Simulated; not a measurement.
**Charge state +1 of V_F in RaF2 (Fm-3m)**

Wanted: the geometry of V_F at charge +1 in RaF2 (Fm-3m), and the states that it brings. We take a cell of 48 host atoms with 1 F taken out.

Main program and level: unnamed code; plane-wave PAW DFT, PBEsol; relaxation and single points of a defect supercell at fixed charge in a uniform background.

### 1. The structure

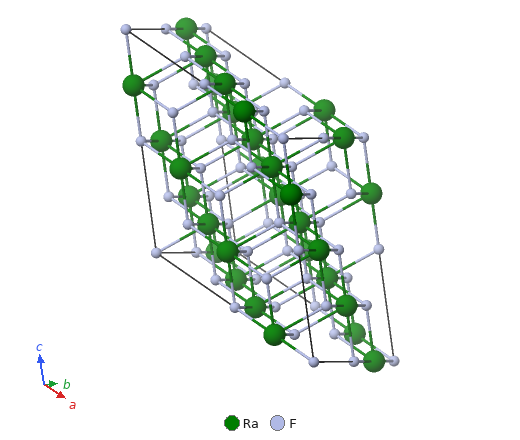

Start, viewed slightly off an axis; radium dark green, fluorine light blue. Some periodic images of atoms are drawn too.

The cell holds 47 atoms: 16 Ra and 31 F. Cell: a = 10.965 Å, b = 10.965 Å, c = 10.965 Å, α = 109.5°, β = 109.5°, γ = 109.5°. It derives from RaF2 (space group Fm-3m). Nearest the centre at fractional (0.500, 0.750, 0.500): Ra7 at 2.74 Å, Ra16 at 2.74 Å, Ra12 at 2.74 Å, Ra9 at 2.74 Å, F42 at 3.17 Å, F38 at 3.17 Å, F40 at 3.17 Å, F39 at 3.17 Å. The cell carries charge +1.

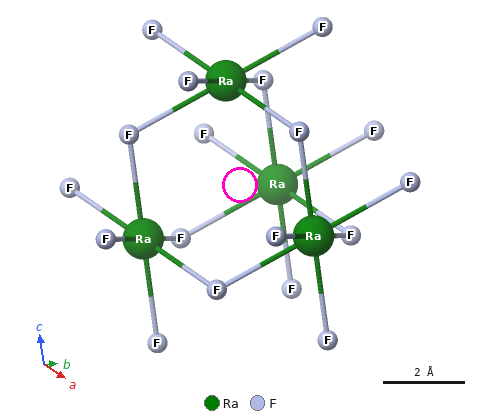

The atoms within 5 Å of the centre. A ring marks the centre wherever it is empty.

Screening for the image-charge correction: ε∞ = 2.45, ε0 = 8.44, from a response run on this crystal (DFPT, PBEsol) at that run's own cell.

The cell's shortest repeat is 11.0 Å.

### 2. Relaxing the atoms, PBEsol

Each atom starts 0.05 Å or so off its site in a random direction: a symmetric start keeps its symmetry, and would miss off-centre moves and Jahn–Teller distortions. Forces are taken at the zone centre alone. The cell holds 1 electron fewer than the neutral one, with a uniform background that keeps it neutral on the whole.

qp1.relax/input.yaml reads:

```yaml
crystal:
  lattice:
    - [-6.33056001, 6.33056001, 6.33056001]
    - [6.33056001, -6.33056001, 6.33056001]
    - [6.33056001, 6.33056001, -6.33056001]
  atoms:
    - { symbol: Ra, position: [0.0, 0.0, 0.0] }
    - { symbol: Ra, position: [0.0, 0.25, 0.75] }
    - { symbol: Ra, position: [0.0, 0.5, 0.5] }
    - { symbol: Ra, position: [0.0, 0.75, 0.25] }
    - { symbol: Ra, position: [0.25, 0.0, 0.75] }
    - { symbol: Ra, position: [0.25, 0.25, 0.5] }
    - { symbol: Ra, position: [0.25, 0.5, 0.25] }
    - { symbol: Ra, position: [0.25, 0.75, 0.0] }
    - { symbol: Ra, position: [0.5, 0.0, 0.5] }
    - { symbol: Ra, position: [0.5, 0.25, 0.25] }
    - { symbol: Ra, position: [0.5, 0.5, 0.0] }
    - { symbol: Ra, position: [0.5, 0.75, 0.75] }
    - { symbol: Ra, position: [0.75, 0.0, 0.25] }
    - { symbol: Ra, position: [0.75, 0.25, 0.0] }
    - { symbol: Ra, position: [0.75, 0.5, 0.75] }
    - { symbol: Ra, position: [0.75, 0.75, 0.5] }
    - { symbol: F, position: [0.0, 0.0, 0.75] }
    - { symbol: F, position: [0.0, 0.25, 0.5] }
    - { symbol: F, position: [0.0, 0.5, 0.25] }
    - { symbol: F, position: [0.0, 0.75, 0.0] }
    - { symbol: F, position: [0.25, 0.0, 0.5] }
    - { symbol: F, position: [0.25, 0.25, 0.25] }
    - { symbol: F, position: [0.25, 0.5, 0.0] }
    - { symbol: F, position: [0.25, 0.75, 0.75] }
    - { symbol: F, position: [0.5, 0.0, 0.25] }
    - { symbol: F, position: [0.5, 0.25, 0.0] }
    - { symbol: F, position: [0.5, 0.5, 0.75] }
    - { symbol: F, position: [0.75, 0.0, 0.0] }
    - { symbol: F, position: [0.75, 0.25, 0.75] }
    - { symbol: F, position: [0.75, 0.5, 0.5] }
    - { symbol: F, position: [0.75, 0.75, 0.25] }
    - { symbol: F, position: [0.0, 0.0, 0.25] }
    - { symbol: F, position: [0.0, 0.25, 0.0] }
    - { symbol: F, position: [0.0, 0.5, 0.75] }
    - { symbol: F, position: [0.0, 0.75, 0.5] }
    - { symbol: F, position: [0.25, 0.0, 0.0] }
    - { symbol: F, position: [0.25, 0.25, 0.75] }
    - { symbol: F, position: [0.25, 0.5, 0.5] }
    - { symbol: F, position: [0.25, 0.75, 0.25] }
    - { symbol: F, position: [0.5, 0.0, 0.75] }
    - { symbol: F, position: [0.5, 0.25, 0.5] }
    - { symbol: F, position: [0.5, 0.5, 0.25] }
    - { symbol: F, position: [0.5, 0.75, 0.0] }
    - { symbol: F, position: [0.75, 0.0, 0.5] }
    - { symbol: F, position: [0.75, 0.25, 0.25] }
    - { symbol: F, position: [0.75, 0.5, 0.0] }
    - { symbol: F, position: [0.75, 0.75, 0.75] }
  host:
    repeats: [1, 1, 1]
    atoms:
      - { symbol: Ra, position: [0.0, 0.0, 0.0] }
      - { symbol: Ra, position: [0.0, 0.25, 0.75] }
      # ... 46 more atoms of the perfect host
total_charge: 1
basis:
  ecutwfc: 420
  xc_grid: 2
hamiltonian:
  xc: pbesol
kpoints:
  mp_grid: { grid: [1, 1, 1] }
scf:
  occupations: { method: fixed }
  max_iter: 60
output:
  forces: true
  charged_corrections:
    epsilon: 2.45
    static_epsilon: 8.44
    defect_position: [0.5, 0.75, 0.5]
relax:
  f_tol: 0.02
  max_steps: 80
  random_displacement: { amplitude: 0.05, seed: 9557 }
checkpoint:
  write: "../qp1.relax.run"
  compress: false
  write_wavefunctions: true
  write_every: 100000
```

Command:

```bash
$ dft run input.yaml --threads 4 --pin off --max-ram 7536MiB --backend cpu --events-out ev --progress --plain --runs-dir out
```

Numbers of over 12 decimals in the logs are rounded to 6 here.

The program printed:

```text
[... repeated set-up lines and file paths are left out, and long positions are rounded to six places ...]
Warning: basis.ecutwfc = 420 eV is below the records' recommended 540 eV, and the density's cutoff is lower with it unless basis.ecutrho_ratio is high enough to keep the records' density cutoff: compare with a run at a higher cutoff
Engine: dft, aarch64-unknown-linux-gnu
Pseudopotentials: kind: paw
Pseudopotential: Ra, paw, valence charge 20, recommended cutoff 540 eV (normal), Ra.paw
Pseudopotential: F, paw, valence charge 7, recommended cutoff 420 eV (normal), F.paw
Functional definition: PBEsol
  exchange = pbesol_x
  correlation = pbesol_c
Crystal: 47 atoms, lattice volume = 1014.814 Å³
Basis set: ecut = 420 eV, 19861 PW (Γ), exchange–correlation on 180×180×180 points (8 copies of the dense FFT grid, shifted against one another)
Bands: 322, of which v1, the nominal top of the filled ones, is band 268 counted from 1 (267 counted from 0)
Symmetry: 1 space group operations
k-points: 1
Non-local potential: Ra, projectors of the file, l = 0: 3, l = 1: 3, l = 2: 3, l = 3: 3
Non-local potential: F, projectors of the file, l = 0: 2, l = 1: 2, l = 2: 1
PAW form: soft (Blöchl's): semilocal exchange-correlation on the pseudo side does not see the compensation charge
PAW frozen core: Ra, regenerated for the run's functional, and the local potential with it (the file was generated under x = pbe(κ = 0.804, μ = 0.219515), c = pbe(β = 0.066725))
PAW frozen core: F, regenerated for the run's functional, and the local potential with it (the file was generated under x = pbe(κ = 0.804, μ = 0.219515), c = pbe(β = 0.066725))
PAW one-centre angular grid: Ra, 590 points (default); XC on 64 Gauss nodes
PAW one-centre angular grid: F, 110 points (default); XC on 64 Gauss nodes
Initial density: superposition of atomic densities (chi_scale 0.1, normalization cell, long waves kept (reshape's long-wave potential 0.33 eV rms))
Initial wavefunctions: pseudopotential atomic-orbital guess
Functional: x = pbesol(κ = 0.804, μ = 0.123457), c = pbesol(β = 0.046)
SCF iter   1: F=—  HF=-268013.051362 eV  |F-HF|=—  |Δ(HF+E_count)|=         —  Δρ=2.35e-1  dr2=5.37e2  ethr=3.10e-3  ⟨swp⟩=5.0  Hψ=1047  notcnv=0  defer=49
preconditioner: auto → Resta (q_TF=auto, 2.453 Å⁻¹)  ε∞=3.9  [insulator: Δε(μ)=0.023 eV  Ē_g=12.649 eV  n_scr=248 (ndim 8)  ℏωp=21.6 eV  f_vac=0.035  ε∞_Penn≈3.9]
SCF iter   2: F=—  HF=-267902.636239 eV  |F-HF|=—  |Δ(HF+E_count)|=    1.10e2  Δρ=1.07e-1  dr2=7.49e1  ethr=3.10e-3  ⟨swp⟩=4.0  Hψ=811  notcnv=0  defer=51
SCF iter   3: F=—  HF=-267883.504663 eV  |F-HF|=—  |Δ(HF+E_count)|=    1.91e1  Δρ=2.85e-2  dr2=1.44e1  ethr=3.10e-3  ⟨swp⟩=2.0  Hψ=535  notcnv=0  defer=49
SCF iter   4: F=—  HF=-267878.101932 eV  |F-HF|=—  |Δ(HF+E_count)|=    5.40e0  Δρ=1.19e-2  dr2=1.68e0  ethr=2.68e-3  ⟨swp⟩=3.0  Hψ=548  notcnv=0  defer=49
SCF iter   5: F=—  HF=-267877.960689 eV  |F-HF|=—  |Δ(HF+E_count)|=   1.41e-1  Δρ=2.47e-3  dr2=6.33e-2  ethr=3.13e-4  ⟨swp⟩=3.0  Hψ=421  notcnv=0  defer=52
SCF iter   6: F=—  HF=-267878.064415 eV  |F-HF|=—  |Δ(HF+E_count)|=   1.04e-1  Δρ=1.54e-3  dr2=1.90e-2  ethr=1.18e-5  ⟨swp⟩=4.0  Hψ=634  notcnv=0  defer=52
SCF iter   7: F=—  HF=-267878.075845 eV  |F-HF|=—  |Δ(HF+E_count)|=   1.14e-2  Δρ=8.77e-4  dr2=6.43e-3  ethr=3.54e-6  ⟨swp⟩=4.0  Hψ=448  notcnv=0  defer=52
SCF iter   8: F=—  HF=-267878.079613 eV  |F-HF|=—  |Δ(HF+E_count)|=   3.77e-3  Δρ=2.79e-4  dr2=1.02e-3  ethr=1.20e-6  ⟨swp⟩=3.0  Hψ=492  notcnv=0  defer=52
SCF iter   9: F=—  HF=-267878.080958 eV  |F-HF|=—  |Δ(HF+E_count)|=   1.34e-3  Δρ=4.13e-5  dr2=1.48e-5  ethr=1.90e-7  ⟨swp⟩=3.0  Hψ=447  notcnv=0  defer=52
SCF iter  10: F=-267878.081005 eV  HF=-267878.081005 eV  |F-HF|=3.72e-7  |Δ(HF+E_count)|=   4.68e-5  Δρ=2.14e-5  dr2=3.02e-6  ethr=1.87e-9  ⟨swp⟩=4.0  Hψ=1052  notcnv=0
SCF 1 converged in 10 iterations: F = -267878.081005 eV  dr2 = 3.02e-6
  greatest PAW one-centre occupation: 0.994 electrons in one spin orbital (limit 2), on the Ra atom at site 11 (counted from 0), in its partial waves of l = 2
relax step   1: F+E_penalty+E_count = -267878.08100463 eV  Δ(F+E_penalty+E_count) = +0.000e0 eV  max|allowed force component| = 8.215e-1 eV/Å  Δτ_max = 0.0000 Å  (10 SCF iters, dr2 threshold 1.00e-5 eV, accepted)
[... the SCF cycles and remarks between the steps are left out from here to the last step ...]
relax step   2: F+E_penalty+E_count = -267878.70079675 eV  Δ(F+E_penalty+E_count) = -6.198e-1 eV  max|allowed force component| = 4.072e-1 eV/Å  Δτ_max = 0.1950 Å  (8 SCF iters, dr2 threshold 4.22e-5 eV, accepted)
relax step   3: F+E_penalty+E_count = -267878.93799161 eV  Δ(F+E_penalty+E_count) = -2.372e-1 eV  max|allowed force component| = 3.390e-2 eV/Å  Δτ_max = 0.0943 Å  (7 SCF iters, dr2 threshold 1.04e-5 eV, accepted)
SCF iter   1: F=—  HF=-267878.950168 eV  |F-HF|=—  |Δ(HF+E_count)|=         —  Δρ=1.91e-3  dr2=2.73e-2  ethr=5.09e-5  ⟨swp⟩=5.0  Hψ=583  notcnv=0  defer=52
SCF iter   2: F=—  HF=-267878.939024 eV  |F-HF|=—  |Δ(HF+E_count)|=   1.11e-2  Δρ=7.95e-4  dr2=3.77e-3  ethr=5.09e-6  ⟨swp⟩=2.0  Hψ=628  notcnv=0  defer=52
SCF iter   3: F=—  HF=-267878.940246 eV  |F-HF|=—  |Δ(HF+E_count)|=   1.22e-3  Δρ=1.53e-4  dr2=6.99e-5  ethr=7.03e-7  ⟨swp⟩=2.0  Hψ=447  notcnv=0  defer=52
SCF iter   4: F=—  HF=-267878.940649 eV  |F-HF|=—  |Δ(HF+E_count)|=   4.03e-4  Δρ=7.23e-5  dr2=2.37e-5  ethr=1.30e-8  ⟨swp⟩=2.0  Hψ=447  notcnv=0  defer=49
SCF iter   5: F=—  HF=-267878.940697 eV  |F-HF|=—  |Δ(HF+E_count)|=   4.75e-5  Δρ=1.89e-5  dr2=1.51e-6  ethr=4.43e-9  ⟨swp⟩=2.0  Hψ=445  notcnv=0  defer=50
SCF iter   6: F=-267878.940706 eV  HF=-267878.940705 eV  |F-HF|=1.65e-6  |Δ(HF+E_count)|=   7.81e-6  Δρ=2.87e-6  dr2=9.19e-8  ethr=1.87e-11  ⟨swp⟩=3.0  Hψ=1070  notcnv=0
SCF 4 converged in 6 iterations: F = -267878.940706 eV  dr2 = 9.19e-8
relax step   4: F+E_penalty+E_count = -267878.94070624 eV  Δ(F+E_penalty+E_count) = -2.715e-3 eV  max|allowed force component| = 1.463e-3 eV/Å  Δτ_max = 0.0195 Å  (6 SCF iters, accepted)
NSCF: frozen V_eff on 1 k-points
the band table was solved once a step of the walk had ended and its energy, with any forces and stress, was formed, with the checks that follow a solve (1409 applications of the Hamiltonian). They found nothing against the state; [...]
SCF converged after 6 iterations
Free energy (F): -267878.940706 eV
Harris-Foulkes:  -267878.940705 eV  (|F-HF|=1.65e-6)
Internal energy: -267878.940706 eV  (E = F + TS)
E sigma→0 (E₀):  -267878.940706 eV
Fermi energy:    4.877778 eV
--- Per-component energies (eV) ---
  E_band       = -9487.162318
  E_kinetic    = 11621.375121
  E_local      = -65316.111852  (includes V_loc(G=0)·N_el)
  E_nonlocal   = 10099.762396
  E_hartree    = 24601.956466
  E_xc         = -11966.070573
  E_vxc        = -6307.289875  (∫ρ·V_xc dr)
  E_paw        = -186156.637914  (= ΣΔE_a)
  E_vpaw       = -8789.939316  (= ΣTr[D̂ρ^β])
  E_aug_tail   = 1.126143  (compensation charges beyond the density's cutoff)
  E_ewald      = -50769.147647
  E_core_change = 4.807153  (= ΣΔE_core)
  E_smearing   = -0.000000  (= −TS)
  E_closure    = -0.000000  (closes the sum)
  E_deformation_potential = 15.830004  (in the stress; not in F)
  Σ components = -267878.940706   (vs F -267878.940706, Δ=0.00e0)
--- Forces (eV/Å), atoms counted from 1 ---
  atom   1  Ra    -0.00044194    -0.00021900    -0.00026257
  atom   2  Ra    -0.00023060    -0.00013135    -0.00011841
  [... 4 atoms left out ...]
  atom   7  Ra    -0.00023778    -0.00003561     0.00010695
  [... 1 atom left out ...]
  atom   9  Ra     0.00008489    -0.00000941    -0.00007961
  [... 2 atoms left out ...]
  atom  12  Ra    -0.00003770     0.00012324    -0.00014230
  [... 3 atoms left out ...]
  atom  16  Ra    -0.00014812    -0.00013395     0.00012467
  [... 21 atoms left out ...]
  atom  38  F      0.00015553     0.00001741     0.00142986
  atom  39  F      0.00029400     0.00146320    -0.00009571
  atom  40  F     -0.00135089    -0.00001787    -0.00006573
  [... 1 atom left out ...]
  atom  42  F      0.00140202    -0.00005360    -0.00004194
  [... 1 atom left out ...]
  atom  44  F      0.00014401    -0.00004131    -0.00129645
  [... 2 atoms left out ...]
  atom  47  F      0.00007733    -0.00121280     0.00013521
  max |Σ_I F_I| component: 5.20e-6 eV/Å
--- Charged-cell corrections in eV (Makov–Payne, q = +1.000 e, ε = 8.440) ---
  F (periodic)     = -267878.940706  (uncorrected; the corrections below are reported, never added to it)
  E_corr1          = +0.245198  (monopole, q²α_M/2εL)
  F Makov-Payne    = -267878.695508  (F + E_corr1; no measured alignment; for a localised charge, not one spread in a band: unchecked)
  no potential alignment in this run, which stands beside a crystal: run the host's input off dft write-host-input, and read the two finished runs by dft place-levels (neither reads a slab, a wire or a sheet, whose cell leaves a vacuum)
--- Band table (eV) ---
  k-point 0: bands = ["-53.7957", "-53.7957", "-53.7957", "-53.7956", [... 314 left out ...] "15.5608", "15.5609", "15.5657", "15.5658"]
--- Relaxed structure (4 steps of the walk, 4 accepted, 0 SCFs on fresh bases) ---
  F+E_penalty+E_count = -267878.94070624 eV   max|allowed force component| = 1.463e-3 eV/Å
  atoms:
    - { symbol: Ra, position: [-0.001912, -0.003533, -0.002176] }
    - { symbol: Ra, position: [-0.001917, 0.247420, 0.746849] }
    [... 4 atoms left out ...]
    - { symbol: Ra, position: [0.234170, 0.483516, 0.233909] }
    [... 1 atom left out ...]
    - { symbol: Ra, position: [0.500504, 0.016172, 0.500227] }
    [... 2 atoms left out ...]
    - { symbol: Ra, position: [0.500496, 0.749838, 0.766570] }
    [... 3 atoms left out ...]
    - { symbol: Ra, position: [0.766845, 0.749835, 0.500245] }
    [... 21 atoms left out ...]
    - { symbol: F, position: [0.264486, 0.513822, 0.500233] }
    - { symbol: F, position: [0.264487, 0.749841, 0.264206] }
    - { symbol: F, position: [0.500506, -0.014155, 0.736236] }
    [... 1 atom left out ...]
    - { symbol: F, position: [0.500509, 0.513831, 0.264231] }
    [... 1 atom left out ...]
    - { symbol: F, position: [0.736511, -0.014166, 0.500231] }
    [... 2 atoms left out ...]
    - { symbol: F, position: [0.736493, 0.749831, 0.736232] }
```

The job ended after 47 s (4 threads of Arm Neoverse V1, shared host; peak memory 2.2 GiB; 2.9 min of CPU time).

Step by step:

```
step  energy less that of the first step (eV)  largest force component (eV/Å)
   1                                   0.0000                          0.8215
   2                                  -0.6198                          0.4072
   3                                  -0.8570                          0.0339
   4                                  -0.8597                          0.0015
```

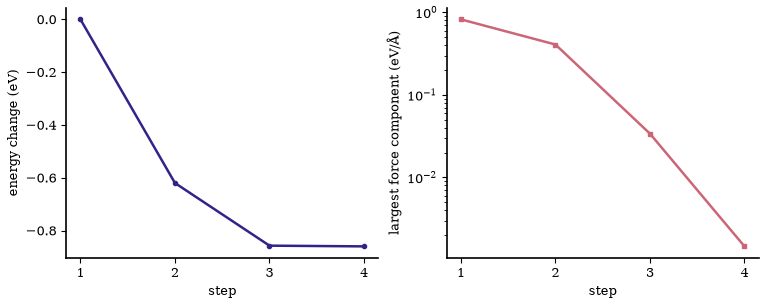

Energy and largest force along the relaxation.

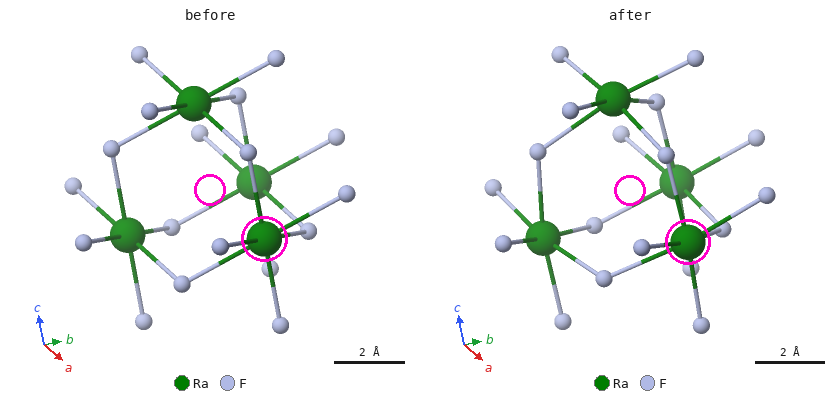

Before and after: the atoms that start within 5 Å of the centre. Ra16, which moves most, is ringed if it is among them. A ring with no atom in it marks the empty centre.

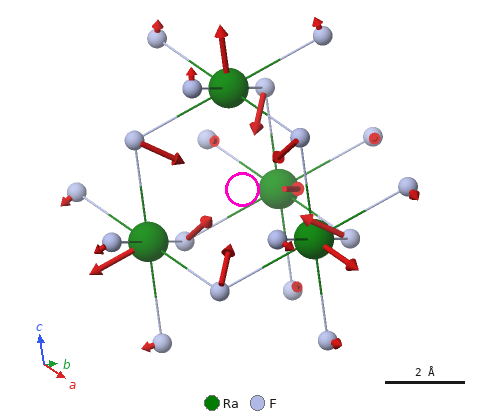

Displacements in the relaxation from the typed sites near the centre, exaggerated, the mean shift taken out; the longest in the cell stands for 0.18 Å. A ring marks the centre wherever it is empty.

The atoms that moved most (Å, from the sites as typed, ahead of the random displacement, the mean shift of all atoms taken out):

```
atom      dx      dy      dz  length
Ra16  -0.103   0.104   0.103   0.179
Ra12   0.103   0.103  -0.103   0.179
 Ra9   0.103  -0.103   0.103   0.179
 Ra7  -0.103  -0.103  -0.103   0.179
 F47   0.000  -0.177   0.000   0.177
 F40  -0.177   0.000   0.000   0.177
 F44   0.000   0.000  -0.177   0.177
 F42   0.177   0.000   0.000   0.177
```

The largest force component ends at 0.0015 eV/Å, within the tolerance of 0.02 eV/Å. The energy fell by 0.86 eV, counted from the randomly displaced start.

Neighbours of the ideal centre at the end:

```
atom  distance (Å)
 Ra9         2.916
 Ra7         2.918
Ra12         2.922
Ra16         2.926
 F39         2.983
 F40         2.985
 F38         2.988
 F44         2.989
 F42         2.991
 F47         2.994
```

(Continued in part 2 of 2.)

[Logs are printed without paths, hosts, clocks, repeated set-up lines and the standing remarks that a program may print on its own settings, such as how far it seeks lower states.]

[Hosts, paths, dates, database ids (printed as entryN), source tags and the programs' standing remarks are cut or masked in the printed files.]

[A defect's name tells the site on which it was built; relaxed atoms can leave that site.]

[For some hosts the program warned that the k-mesh of the response run may be too coarse for force constants and the static dielectric constant; such warnings are not shown here.]
